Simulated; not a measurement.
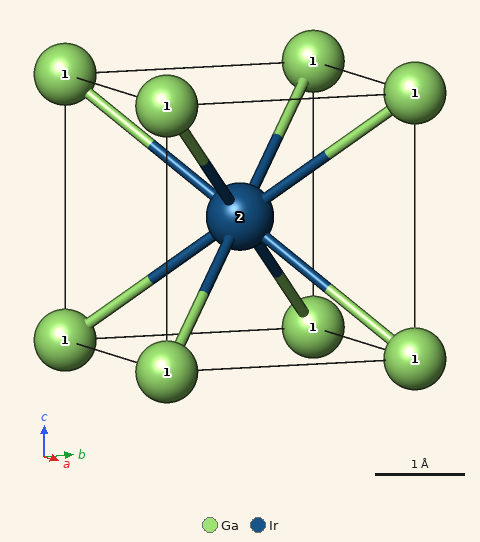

**Figure 1.** The input geometry (ball-and-stick view of the cell of the calculation, seen slightly off an axis; atoms are numbered from 1 in the order of the input). Near neighbours in the crystal (not all of them lie inside the picture): Ga has 8 Ir at 2.61 Å; Ir has 8 Ga at 2.61 Å.

**Geometry relaxation of GaIr**

- system: GaIr (Pm-3m, 2 atoms in the cell)
- method: DFT PBEsol, scalar-relativistic, plane waves, PAW, no spin polarisation

The structure derives from an entry of the Crystallography Open Database. Figures and captions count atoms from 1; the log counts them from 0 in places.

## What the program printed
```
Engine: dft, aarch64-unknown-linux-gnu
Pseudopotentials: kind: paw
Pseudopotential: Ga, paw, valence charge 13, recommended cutoff 420 eV (normal), Ga.paw
Pseudopotential: Ir, paw, valence charge 17, recommended cutoff 420 eV (normal), Ir.paw
Functional definition: PBEsol
  exchange = pbesol_x
  correlation = pbesol_c
Crystal: 2 atoms, lattice volume = 27.530 Å³
Basis set: ecut = 420 eV, 515 PW (Γ), exchange–correlation on 48×48×48 points (8 copies of the dense FFT grid, shifted against one another)
Bands: 19, of which v1, the nominal top of the filled ones, is band 15 counted from 1 (14 counted from 0)
Symmetry: 48 space group operations
Space group: Pm-3m (ITA 221), of the structure as read, at distance tolerance 3.0e-5 Å
k-points: 165 of 4096
Non-local potential: Ga, projectors of the file, l = 0: 2, l = 1: 2, l = 2: 3, l = 3: 1
Non-local potential: Ir, projectors of the file, l = 0: 3, l = 1: 2, l = 2: 2, l = 3: 1
PAW form: soft (Blöchl's): semilocal exchange-correlation on the pseudo side does not see the compensation charge
PAW frozen core: Ga, regenerated for the run's functional, and the local potential with it (the file was generated under x = pbe(κ = 0.804, μ = 0.2195149727645171), c = pbe(β = 0.06672455060314922))
PAW frozen core: Ir, regenerated for the run's functional, and the local potential with it (the file was generated under x = pbe(κ = 0.804, μ = 0.2195149727645171), c = pbe(β = 0.06672455060314922))
PAW one-centre angular grid: Ga, 590 points (default); XC on 64 Gauss nodes
PAW one-centre angular grid: Ir, 590 points (default); XC on 64 Gauss nodes
Initial density: superposition of atomic densities (neutral atoms: chi_scale 0, normalization atom), corrected by the library's trained network
Initial wavefunctions: pseudopotential atomic-orbital guess
Functional: x = pbesol(κ = 0.804, μ = 0.12345679012345678), c = pbesol(β = 0.046)
SCF iter   1: F=—  HF=-15543.063686 eV  |F-HF|=—  |Δ(HF+E_count)|=         —  Δρ=7.71e-3  dr2=1.38e-2  ethr=1.77e-3  ⟨swp⟩=4.5  Hψ=12610  notcnv=0
preconditioner: auto → none  [metal: Δε(μ)=0.017 eV  Ē_g=14.420 eV  σ=0.150 eV  W_gap=0.03  n_scr=6 (ndim 8)  ℏωp=33.2 eV  f_vac=0.000  D(μ)=0.65/eV (n_scr^D=0)  sad-step TF]
SCF iter   2: F=—  HF=-15543.062057 eV  |F-HF|=—  |Δ(HF+E_count)|=   1.63e-3  Δρ=4.46e-3  dr2=6.42e-3  ethr=4.60e-5  ⟨swp⟩=1.4  Hψ=4946  notcnv=0
SCF iter   3: F=—  HF=-15543.060988 eV  |F-HF|=—  |Δ(HF+E_count)|=   1.07e-3  Δρ=1.82e-3  dr2=4.71e-4  ethr=2.14e-5  ⟨swp⟩=2.1  Hψ=4855  notcnv=0
SCF iter   4: F=—  HF=-15543.060569 eV  |F-HF|=—  |Δ(HF+E_count)|=   4.19e-4  Δρ=2.63e-4  dr2=9.35e-6  ethr=1.57e-6  ⟨swp⟩=2.0  Hψ=4567  notcnv=0
SCF iter   5: F=—  HF=-15543.060569 eV  |F-HF|=—  |Δ(HF+E_count)|=   3.52e-7  Δρ=4.39e-5  dr2=1.55e-7  ethr=3.12e-8  ⟨swp⟩=2.2  Hψ=4572  notcnv=0
SCF iter   6: F=-15543.060569 eV  HF=-15543.060569 eV  |F-HF|=6.73e-11  |Δ(HF+E_count)|=   5.15e-8  Δρ=5.17e-6  dr2=2.77e-9  ethr=3.33e-10  ⟨swp⟩=4.7  Hψ=12921  notcnv=0
SCF 1 converged in 6 iterations: F = -15543.060569 eV  dr2 = 2.77e-9
  greatest PAW one-centre occupation: 1.000 electrons in one spin orbital (limit 2), on the Ir atom at site 1 (counted from 0), in its partial waves of l = 0
relax step   1: F+E_penalty+E_count = -15543.06056932 eV  Δ(F+E_penalty+E_count) = +0.000e0 eV  max|allowed force component| = 2.498e-29 eV/Å  Δτ_max = 0.0000 Å  P = +0.209 GPa  Ω = 27.530 Å³  (6 SCF iters, dr2 threshold 1.00e-7 eV, accepted)
Crystal: 2 atoms, lattice volume = 27.569 Å³
Initial density: handed on by an earlier stage of this run
Initial wavefunctions: those handed on with the density
iter 1 solved again at ethr=1.70e-9 eV; its pass at ethr=3.10e-3 eV (dr2=5.11e-7 eV) is discarded
SCF iter   1: F=—  HF=-15543.060559 eV  |F-HF|=—  |Δ(HF+E_count)|=         —  Δρ=6.38e-5  dr2=7.21e-7  ethr=1.70e-9  ⟨swp⟩=3.0  Hψ=16877  notcnv=0
preconditioner: auto → none  [metal: Δε(μ)=0.008 eV  Ē_g=14.429 eV  σ=0.150 eV  W_gap=0.01  n_scr=6 (ndim 8)  ℏωp=33.2 eV  f_vac=0.000  D(μ)=0.66/eV (n_scr^D=0)]
iter 2 did not close the SCF: its close was put off for the readings that it lacked (scf_convergence_deferred on its scf_iter line)
SCF iter   2: F=-15543.060559 eV  HF=-15543.060559 eV  |F-HF|=2.12e-8  |Δ(HF+E_count)|=   5.84e-7  Δρ=2.55e-5  dr2=7.62e-8  ethr=1.70e-9  ⟨swp⟩=2.9  Hψ=5434  notcnv=0
iter 3 did not close the SCF: its close was put off for the readings that it lacked (scf_convergence_deferred on its scf_iter line)
SCF iter   3: F=-15543.060559 eV  HF=-15543.060559 eV  |F-HF|=2.09e-9  |Δ(HF+E_count)|=   3.14e-8  Δρ=5.93e-6  dr2=3.70e-9  ethr=2.54e-10  ⟨swp⟩=2.7  Hψ=5017  notcnv=0
iter 4 did not close the SCF: its close was put off for the readings that it lacked (scf_convergence_deferred on its scf_iter line)
SCF iter   4: F=-15543.060559 eV  HF=-15543.060559 eV  |F-HF|=6.80e-10  |Δ(HF+E_count)|=   1.07e-9  Δρ=1.54e-6  dr2=2.61e-10  ethr=1.23e-11  ⟨swp⟩=2.1  Hψ=4325  notcnv=0
iter 5 did not close the SCF: its close was put off for the readings that it lacked (scf_convergence_deferred on its scf_iter line)
SCF iter   5: F=-15543.060559 eV  HF=-15543.060559 eV  |F-HF|=1.82e-12  |Δ(HF+E_count)|=  1.64e-10  Δρ=2.63e-7  dr2=9.63e-12  ethr=1.00e-12  ⟨swp⟩=2.0  Hψ=4703  notcnv=0
SCF iter   6: F=-15543.060559 eV  HF=-15543.060559 eV  |F-HF|=3.64e-12  |Δ(HF+E_count)|=  7.28e-12  Δρ=2.91e-8  dr2=4.03e-14  ethr=1.00e-12  ⟨swp⟩=1.0  Hψ=6931  notcnv=0
SCF 2 converged in 6 iterations: F = -15543.060559 eV  dr2 = 4.03e-14
relax step   2: F+E_penalty+E_count = -15543.06055934 eV  Δ(F+E_penalty+E_count) = +9.979e-6 eV  max|allowed force component| = 7.198e-30 eV/Å  Δτ_max = 0.0000 Å  P = -0.129 GPa  Ω = 27.569 Å³  energy of the carried Pulay correction = -1.946e-5 eV  (6 SCF iters, dr2 threshold 1.09e-7 eV, accepted)
Crystal: 2 atoms, lattice volume = 27.554 Å³
iter 1 solved again at ethr=2.67e-10 eV; its pass at ethr=3.10e-3 eV (dr2=8.00e-8 eV) is discarded
SCF iter   1: F=—  HF=-15543.060572 eV  |F-HF|=—  |Δ(HF+E_count)|=         —  Δρ=2.45e-5  dr2=1.06e-7  ethr=2.67e-10  ⟨swp⟩=2.9  Hψ=16729  notcnv=0
preconditioner: auto → none  [metal: Δε(μ)=0.009 eV  Ē_g=14.434 eV  σ=0.150 eV  W_gap=0.01  n_scr=6 (ndim 8)  ℏωp=33.2 eV  f_vac=0.000  D(μ)=0.66/eV (n_scr^D=0)]
iter 2 did not close the SCF: its close was put off for the readings that it lacked (scf_convergence_deferred on its scf_iter line)
SCF iter   2: F=-15543.060573 eV  HF=-15543.060573 eV  |F-HF|=2.92e-9  |Δ(HF+E_count)|=   6.36e-7  Δρ=9.68e-6  dr2=1.09e-8  ethr=2.67e-10  ⟨swp⟩=3.0  Hψ=5571  notcnv=0
iter 3 did not close the SCF: its close was put off for the readings that it lacked (scf_convergence_deferred on its scf_iter line)
SCF iter   3: F=-15543.060573 eV  HF=-15543.060573 eV  |F-HF|=4.55e-10  |Δ(HF+E_count)|=   4.46e-9  Δρ=2.55e-6  dr2=6.77e-10  ethr=3.64e-11  ⟨swp⟩=2.3  Hψ=4682  notcnv=0
iter 4 did not close the SCF: its close was put off for the readings that it lacked (scf_convergence_deferred on its scf_iter line)
SCF iter   4: F=-15543.060573 eV  HF=-15543.060573 eV  |F-HF|=8.37e-11  |Δ(HF+E_count)|=  1.06e-10  Δρ=5.85e-7  dr2=3.63e-11  ethr=2.26e-12  ⟨swp⟩=2.2  Hψ=4275  notcnv=0
iter 5 did not close the SCF: its close was put off for the readings that it lacked (scf_convergence_deferred on its scf_iter line)
SCF iter   5: F=-15543.060573 eV  HF=-15543.060573 eV  |F-HF|=0.00e0  |Δ(HF+E_count)|=  1.09e-11  Δρ=9.76e-8  dr2=1.19e-12  ethr=1.00e-12  ⟨swp⟩=2.0  Hψ=3992  notcnv=0
SCF iter   6: F=-15543.060573 eV  HF=-15543.060573 eV  |F-HF|=7.28e-12  |Δ(HF+E_count)|=  3.64e-12  Δρ=1.11e-8  dr2=4.96e-15  ethr=1.00e-12  ⟨swp⟩=1.0  Hψ=6930  notcnv=0
SCF 3 converged in 6 iterations: F = -15543.060573 eV  dr2 = 4.96e-15
relax step   3: F+E_penalty+E_count = -15543.06057269 eV  Δ(F+E_penalty+E_count) = -1.335e-5 eV  max|allowed force component| = 6.903e-30 eV/Å  Δτ_max = 0.0000 Å  P = -0.000 GPa  Ω = 27.554 Å³  energy of the carried Pulay correction = -1.202e-5 eV  (6 SCF iters, dr2 threshold 4.16e-8 eV, accepted)
Initial wavefunctions: pseudopotential atomic-orbital guess (no wavefunctions were taken with the density)
iter 1 solved again at ethr=3.17e-9 eV; its pass at ethr=3.10e-3 eV (dr2=9.51e-7 eV) is discarded
SCF iter   1: F=—  HF=-15543.060582 eV  |F-HF|=—  |Δ(HF+E_count)|=         —  Δρ=1.86e-6  dr2=2.00e-10  ethr=3.17e-9  ⟨swp⟩=3.2  Hψ=22622  notcnv=0
SCF iter   2: F=—  HF=-15543.060583 eV  |F-HF|=—  |Δ(HF+E_count)|=   6.45e-7  Δρ=1.11e-6  dr2=1.06e-10  ethr=6.65e-13 (applied; sched 1.00e-12)  ⟨swp⟩=3.0  Hψ=6319  notcnv=0
SCF iter   3: F=—  HF=-15543.060583 eV  |F-HF|=—  |Δ(HF+E_count)|=  1.09e-11  Δρ=2.31e-7  dr2=6.63e-12  ethr=3.54e-13 (applied; sched 1.00e-12)  ⟨swp⟩=2.0  Hψ=4367  notcnv=0
iter 4 did not close the SCF: its close was put off for the readings that it lacked (scf_convergence_deferred on its scf_iter line)
SCF iter   4: F=-15543.060583 eV  HF=-15543.060583 eV  |F-HF|=7.28e-12  |Δ(HF+E_count)|=  1.46e-11  Δρ=4.46e-8  dr2=2.35e-13  ethr=2.21e-14 (applied; sched 1.00e-12)  ⟨swp⟩=2.0  Hψ=4989  notcnv=0
iter 5 did not close the SCF: its close was put off for the readings that it lacked (scf_convergence_deferred on its scf_iter line)
SCF iter   5: F=-15543.060583 eV  HF=-15543.060583 eV  |F-HF|=1.82e-12  |Δ(HF+E_count)|=  1.82e-12  Δρ=1.93e-8  dr2=4.15e-14  ethr=2.67e-15 (applied; sched 1.00e-12)  ⟨swp⟩=1.0  Hψ=3135  notcnv=0
iter 6 did not close the SCF: its close was put off for the readings that it lacked (scf_convergence_deferred on its scf_iter line)
SCF iter   6: F=-15543.060583 eV  HF=-15543.060583 eV  |F-HF|=7.28e-12  |Δ(HF+E_count)|=  1.82e-12  Δρ=6.10e-10  dr2=1.05e-16  ethr=2.67e-15 (applied; sched 1.00e-12)  ⟨swp⟩=1.0  Hψ=3135  notcnv=0
iter 7 did not close the SCF: its close was put off for the readings that it lacked (scf_convergence_deferred on its scf_iter line)
SCF iter   7: F=-15543.060583 eV  HF=-15543.060583 eV  |F-HF|=9.09e-12  |Δ(HF+E_count)|=  7.28e-12  Δρ=1.50e-10  dr2=3.31e-18  ethr=2.67e-15 (applied; sched 1.00e-12)  ⟨swp⟩=1.0  Hψ=3135  notcnv=0
SCF iter   8: F=-15543.060583 eV  HF=-15543.060583 eV  |F-HF|=7.28e-12  |Δ(HF+E_count)|=  7.28e-12  Δρ=3.98e-11  dr2=1.28e-19  ethr=1.00e-12  ⟨swp⟩=1.2  Hψ=6972  notcnv=0
SCF 4 converged in 8 iterations: F = -15543.060583 eV  dr2 = 1.28e-19
relax step   4: F+E_penalty+E_count = -15543.06058298 eV  Δ(F+E_penalty+E_count) = -1.029e-5 eV  max|allowed force component| = 2.514e-30 eV/Å  Δτ_max = 0.0000 Å  P = -0.001 GPa  Ω = 27.554 Å³  stress off target by 5.25e-4 GPa  SCF on the basis re-selected at this cell (its energy is not comparable with the rows above)  (8 SCF iters)
```

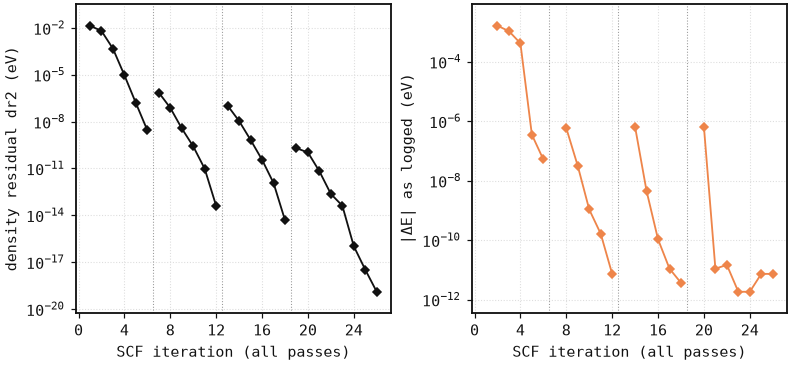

**Figure 2.** Convergence of the self-consistent field: density residual dr2 and size of the energy change against the SCF iteration. The dotted lines part the SCF passes of the relaxation: geometry steps, rejected trials and re-solves on a re-selected basis. The passes take 6, 6, 6 and 8 iterations.

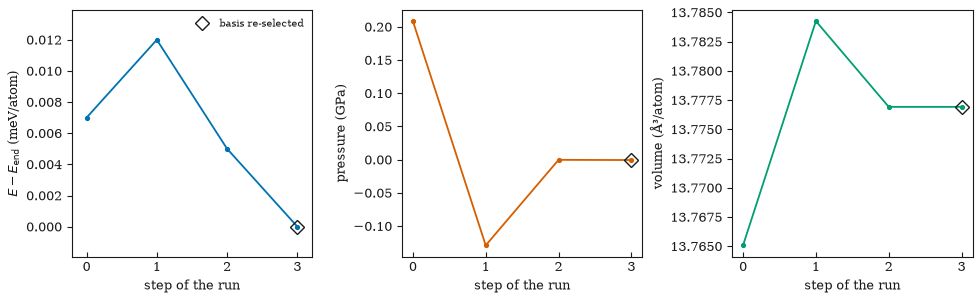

**Figure 3.** Progress of the relaxation, step by step (the first geometry is step 0 here and step 1 in the log). No atom moves by more than 0.005 Å relative to the cell. The volume changes by +0.1 %, with a = b = c stay at 3.020 Å. The space group stays Pm-3m (No. 221). The energy falls by next to nothing (0.0 meV per atom) in 2 geometry steps. All forces vanish by symmetry, so only the cell relaxes. Pressure: 0.21 GPa at the start and 0.00 GPa at the end. A last SCF at the same geometry on a re-selected plane-wave basis shifts the energy by next to nothing (0.0 meV per atom).

```
basis re-selected at this cell: Δ(F+E_penalty+E_count) = -1.029e-5 eV, ΔP = -0.000 GPa vs the last step (what re-selecting the basis moved, of the pressure what is left beyond the Pulay correction that the steps carried, after the strain that the cell walked since its last selection, with what the two solves' SCF thresholds leave and, on support functions, any second-order correction that the steps lacked; it is no measure of the basis error at this ecutwfc). This SCF's stress stands 5.25e-4 GPa from its target on what of the cell is left free (relax.cell.stress_tol is 1.00e-2 GPa) and its largest allowed force component is 2.51e-30 eV/Å (relax.f_tol is 1.00e-3 eV/Å): within both
SCF converged after 8 iterations
Free energy (F): -15543.060583 eV
Harris-Foulkes:  -15543.060583 eV  (|F-HF|=7.28e-12)
Internal energy: -15543.008712 eV  (E = F + TS)
E sigma→0 (E₀):  -15543.034648 eV
Entropy (-TS):   -0.051871 eV (-25.935 meV/atom)
Fermi energy:    20.469206 eV
--- Per-component energies (eV) ---
  E_band       = -74.384506
  E_kinetic    = 744.135793
  E_local      = -2632.182125  (includes V_loc(G=0)·N_el)
  E_nonlocal   = 504.086639
  E_hartree    = 1159.700689
  E_xc         = -336.410446
  E_vxc        = -359.746838  (∫ρ·V_xc dr)
  E_paw        = -11040.889829  (= ΣΔE_a)
  E_vpaw       = -650.079285  (= ΣTr[D̂ρ^β])
  E_aug_tail   = -0.000069  (compensation charges beyond the density's cutoff)
  E_ewald      = -3942.577628
  E_core_change = 1.128263  (= ΣΔE_core)
  E_smearing   = -0.051871  (= −TS)
  E_closure    = 0.000000  (closes the sum)
  Σ components = -15543.060583   (vs F -15543.060583, Δ=0.00e0)
--- Forces (eV/Å), atoms counted from 1 ---
  atom   1  Ga    -0.00000000     0.00000000    -0.00000000
  atom   2  Ir     0.00000000     0.00000000    -0.00000000
  max |Σ_I F_I| component: 5.49e-30 eV/Å
--- Stress (GPa, compression-positive) ---
       -0.000525       0.000000      -0.000000
        0.000000      -0.000525       0.000000
       -0.000000       0.000000      -0.000525
  P = ⅓ Tr σ = -0.0005 GPa (-0.005 kbar)
--- Band table (eV; the first three rows and the last of 165) ---
  k-point 0: bands = ["-71.9756", "-28.8214", "-28.8214", "-28.8214", "4.9682", "4.9682", "5.2229", "5.2229", "5.2229", "7.6492", "15.3798", "15.3798", "19.0948", "19.0948", "19.0948", "24.3031", "24.3031", "24.3031", "29.7643"]
  k-point 1: bands = ["-71.9754", "-28.8270", "-28.8210", "-28.8210", "4.9708", "4.9775", "5.2210", "5.2210", "5.2241", "7.7275", "15.3915", "15.4014", "18.9644", "18.9644", "19.0967", "23.8518", "24.5103", "24.5103", "30.1176"]
  k-point 2: bands = ["-71.9749", "-28.8428", "-28.8197", "-28.8197", "4.9779", "5.0039", "5.2157", "5.2157", "5.2274", "7.9609", "15.4254", "15.4433", "18.6327", "18.6327", "19.1019", "22.8645", "25.0729", "25.0729", "30.7072"]
  k-point 164: bands = ["-71.9611", "-28.9351", "-28.9351", "-28.9351", "5.0733", "5.0733", "5.0733", "5.3808", "5.3808", "13.8686", "13.8686", "13.8686", "18.8088", "20.4658", "20.4658", "23.9831", "23.9831", "23.9831", "26.7977"]
--- Relaxed structure (3 steps of the walk, 3 accepted, 1 SCFs on fresh bases) ---
  F+E_penalty+E_count = -15543.06058298 eV   max|allowed force component| = 2.514e-30 eV/Å   (the final SCF, on the basis selected at the relaxed cell)
  cell:  # Å, volume = 27.5538 Å³
    - [3.020374269013704, -6.419766481290785e-35, 3.209883240645393e-34]
    - [-3.209883240645393e-34, 3.020374269013704, 0.0]
    - [3.209883240645393e-34, 0.0, 3.020374269013704]
  atoms:
    - { symbol: Ga, position: [3.986431292162816e-36, -1.9932156460812721e-35, -7.972862584325632e-36] }
    - { symbol: Ir, position: [0.5, 0.5, 0.5] }
```

## Trajectory as extended XYZ (Å, eV, eV/Å), 4 frames, from step=1 to step=4
```
2
Lattice="3.0195 0.0000 0.0000 0.0000 3.0195 0.0000 0.0000 0.0000 3.0195" Properties=species:S:1:pos:R:3:forces:R:3 step=1 energy=-15543.06057 pressure_GPa=0.21
Ga    0.0000    0.0000    0.0000    0.0000   0.0000   0.0000
Ir    1.5098    1.5098    1.5098    0.0000   0.0000   0.0000
2
Lattice="3.0209 0.0000 0.0000 0.0000 3.0209 0.0000 0.0000 0.0000 3.0209" Properties=species:S:1:pos:R:3:forces:R:3 step=2 energy=-15543.06056 pressure_GPa=-0.13
Ga    0.0000    0.0000    0.0000    0.0000   0.0000   0.0000
Ir    1.5105    1.5105    1.5105    0.0000   0.0000   0.0000
2
Lattice="3.0204 0.0000 0.0000 0.0000 3.0204 0.0000 0.0000 0.0000 3.0204" Properties=species:S:1:pos:R:3:forces:R:3 step=3 energy=-15543.06057 pressure_GPa=-0.00
Ga    0.0000    0.0000    0.0000    0.0000   0.0000   0.0000
Ir    1.5102    1.5102    1.5102    0.0000   0.0000   0.0000
2
Lattice="3.0204 0.0000 0.0000 0.0000 3.0204 0.0000 0.0000 0.0000 3.0204" Properties=species:S:1:pos:R:3:forces:R:3 step=4 energy=-15543.06058 pressure_GPa=-0.00
Ga    0.0000    0.0000    0.0000    0.0000   0.0000   0.0000
Ir    1.5102    1.5102    1.5102    0.0000   0.0000   0.0000
```

This output came from the following input.

## Input
```yaml
crystal:
  lattice:
    - [3.0195082444, 0.0, 0.0]
    - [0.0, 3.0195082444, 0.0]
    - [0.0, 0.0, 3.0195082444]
  atoms:
    - { symbol: Ga, position: [0.0, 0.0, 0.0] }
    - { symbol: Ir, position: [0.5, 0.5, 0.5] }
basis:
  ecutwfc: 420
kpoints:
  mp_grid: { grid: [16, 16, 16] }
hamiltonian:
  xc: pbesol
scf:
  occupations: { method: fermi_dirac, width: 0.15 }
output:
  forces: true
  stress: true
  eigenvalues: true
relax:
  adjacent_minimum: "off"
  f_tol: 0.001
  max_steps: 60
  cell: { stress_tol: 0.01 }
```

Command:
```bash
dft run input.yaml --threads 1 --pin off --max-ram 2560MiB --backend cpu --events-out ev --progress --plain --runs-dir out
```

## Summary

```tsv
quantity	value
outcome	converged
space group (tolerance 0.01 Å)	Pm-3m (221)
electrons treated	30
free energy	−15543.0606 eV
Fermi energy	20.469 eV
gap on the k-point mesh	none (metallic)
pressure	0.00 GPa
final volume	27.55 Å³
largest force (length of the vector) at the end	under 0.001 eV/Å
final cell	a = 3.020 Å, b = 3.020 Å, c = 3.020 Å, α = 90.00°, β = 90.00°, γ = 90.00°
hardware	1 thread of Arm Neoverse N1, 98 GiB of memory available, shared host
wall time	38 s
peak memory	0.42 GiB
```

## Remarks

Results for this metal are sensitive to the k-point mesh. Spin–orbit coupling is left out, which matters for Ir.
